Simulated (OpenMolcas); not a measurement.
**Multiconfigurational calculation, with input and output: V⁴⁺**

System: V⁴⁺, among 6 point charges of −1.76 e at 1.9 Å, tetragonal octahedron (D4h), axial distortion 1.15, whose field is part of the energies.
Method: state-averaged SS-CASPT2, IPEA shift 0.25, imaginary shift 0.1 hartree, closed shells 3s 3p correlated, active space 1 electron in the shell 3d, basis ANO-RCC-VDZP, DKH2 scalar Hamiltonian, spin-orbit coupling by RASSI with atomic mean-field integrals (OpenMolcas).

Summary:

```tsv
quantity	value
outcome	converged
energy of the lowest spin-free term	−956.14568 hartree
energy of the lowest spin-orbit level	−956.14638 hartree
CASPT2 correlation energy	−0.1938 hartree
largest spread among components of a term	0.0 cm⁻¹
lowest reference weight	0.966
hardware	1 CPU thread, shared host
```

Remarks:

To bear in mind: point charges lack covalency, field too small at true ligand charges.

The input:
```
&GATEWAY
Coord
1

V 0.0 0.0 0.0
Basis=ANO-RCC-VDZP
Group=XYZ
NoMove
AngMom=0.0 0.0 0.0
AMFI
XField
3 Angstrom 0
1.900000 0.000000 0.000000 -1.760000
0.000000 1.900000 0.000000 -1.760000
0.000000 0.000000 2.185000 -1.760000
&SEWARD
&RASSCF
FileOrb=start.orb
Symmetry=1
Spin=2
nActEl=1 0 0
Inactive=3 6
Ras2=5 0
CIRoot=5 5 1
SDav=5
CIMx=300
Iter=120 100
PrWF=0.3
OrbListing=Nothing
MaxOrb=0
>>> COPY $Project.JobIph JOB001
&RASSI
NrOfJobIphs=1 5
1 2 3 4 5
IphNames
JOB001
EJob
SpinOrbit
DIPRint=1.0
SOCoupling=1000.0
Subsets=2
Property=9
'ANGMOM' 1 'ANGMOM' 2 'ANGMOM' 3 'MLTPL  1' 1 'MLTPL  1' 2 'MLTPL  1' 3
'AMFI' 1 'AMFI' 2 'AMFI' 3
SOProperty=3
'ANGMOM' 1 'ANGMOM' 2 'ANGMOM' 3
>>> COPY JOB001 $Project.JobIph
&CASPT2
Multistate=5 1 2 3 4 5
NoMult
Frozen=2 3
IPEA=0.25
Imaginary=0.1
MaxIter=60
WThr=0.0 0.3 0.05
PrWF=0.5
NoMix
```

The file start.orb holds starting orbitals from an earlier step. A driver script formed the levels outside the program, from RASSI's spin-orbit matrix and the CASPT2 energies (for multi-state variants, the effective Hamiltonian), averaged over the components of each term or state. The log and the time are those of the CASPT2 step.

Launched with:
```bash
OMP_NUM_THREADS=1 MOLCAS_MEM=1689 MOLCAS_PROJECT=a pymolcas a.inp > a.log  # once for each step of the input, in one work folder
```

The program's output (extracts):
```
--- CASPT2 ---
Orbital specifications:
      -----------------------

      Symmetry species                           1   2
                                                ag  au
      Frozen orbitals                            2   3
      Inactive orbitals                          1   3
      Active orbitals                            5   0
      Secondary orbitals                         7  13
      Deleted orbitals                           0   0
      Number of basis functions                 15  19
Type of calculation                        SS-CASPT2
      Fock operator                              state-specific
      IPEA shift                                 0.25
      Real shift                                 0.00
      Imaginary shift                            0.10
      The input orbitals will be transformed to quasi-canonical
Reference energy:        -955.9519088660
      E2 (Non-variational):      -0.1937061362
      Shift correction:          -0.0000669476
      E2 (Variational):          -0.1937730838
      Total energy:            -956.1456819498
      Residual norm:              0.0000002674
      Reference weight:           0.96619
      Contributions to the CASPT2 correlation energy
      Active & Virtual Only:          0.0000000000
      One Inactive Excited:          -0.0366473281
      Two Inactive Excited:          -0.1570588081
Reference energy:        -955.9519088660
      E2 (Non-variational):      -0.1937061362
      Shift correction:          -0.0000669476
      E2 (Variational):          -0.1937730838
      Total energy:            -956.1456819498
      Residual norm:              0.0000002674
      Reference weight:           0.96619
      Contributions to the CASPT2 correlation energy
      Active & Virtual Only:          0.0000000000
      One Inactive Excited:          -0.0366473281
      Two Inactive Excited:          -0.1570588081
::    CASPT2 Root  1     Total energy:   -956.14568195
::    CASPT2 Root  2     Total energy:   -956.14568195
::    CASPT2 Root  3     Total energy:   -956.13569783
::    CASPT2 Root  4     Total energy:   -956.13391780
::    CASPT2 Root  5     Total energy:   -956.11348098
```

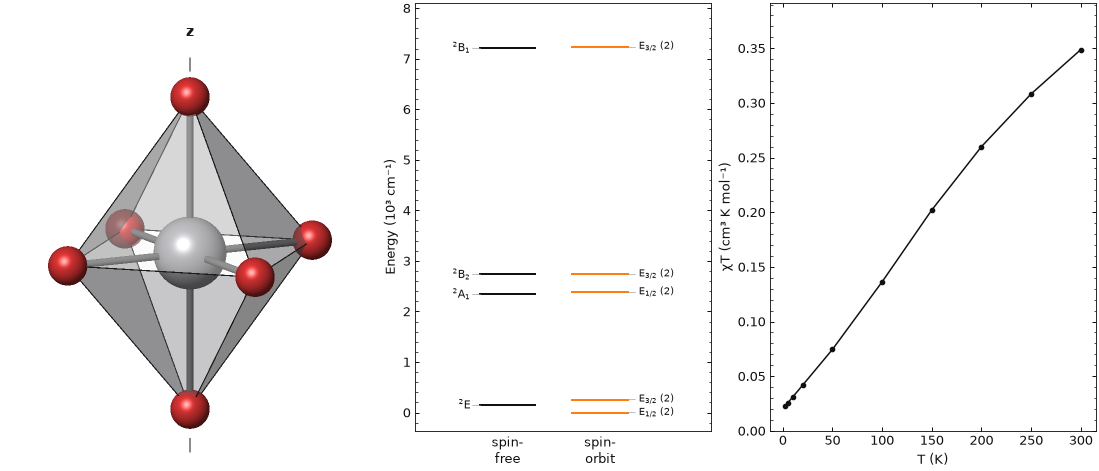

**Figure 1.** V⁴⁺ (3d) among 6 point charges of −1.76 e at 1.9 Å, arranged as: tetragonal octahedron (D4h), axial distortion 1.15, with its levels and susceptibility. Labels give the representation in O, Td, D4 or D3 as the site allows (double group for half-integer spin) where it could be assigned and, in brackets, the degeneracy; spin-free states, where drawn, share the zero of the spin-orbit levels. Powder susceptibility by Van Vleck's formula. The ground level is E₁/₂, a Kramers doublet, 100 % from states of spin multiplicity 2. Its principal g values are 0.03, 0.57 and 0.57, easy-plane. The next level lies at 256 cm⁻¹ (E₃/₂). The lowest spin-free state is ²E, from the free-ion D term; of the same spin there follow at 2,190 cm⁻¹ (²A₁), 2,580 cm⁻¹ (²B₂) and 7,070 cm⁻¹ (²B₁) above it. χT is 0.0224 cm³ K mol⁻¹ at 2 K and 0.349 at 300 K, an effective moment of 1.67 μB.

Cost: the OpenMolcas run behind this took 0.42 s of wall time on one thread (processor not recorded).
